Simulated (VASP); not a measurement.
# Graphite: infrared lines

Graphite (C) in the hexagonal space group P6₃/mmc, with a = 2.447 Å and c = 6.614 Å. The modes were computed with LDA in VASP (14 × 14 × 6 k-points), at the computed lattice constants. Each line is drawn with a width of 6 cm⁻¹, chosen for the plot; the lines are those of transverse modes, and the longitudinal ones of polar modes lie higher.

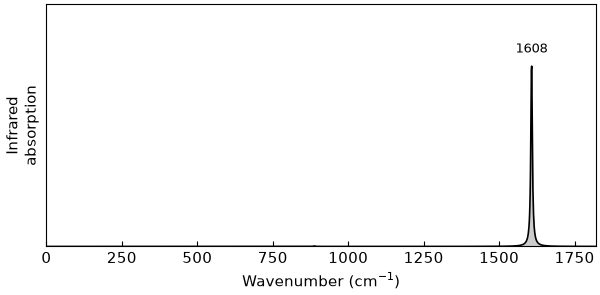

The primitive cell has four atoms, so there are 9 optical modes at the zone centre; they fall on six frequencies. Only the mode at 1607.6 cm⁻¹ shows in the infrared spectrum.

Measured cost: 4 min on 8 MPI ranks of AMD EPYC 7R43 (Zen 3), shared host (VASP, DFPT phonons and dielectric response, LDA, C, 4 atoms, k-mesh 14×14×6, cutoff 520 eV).
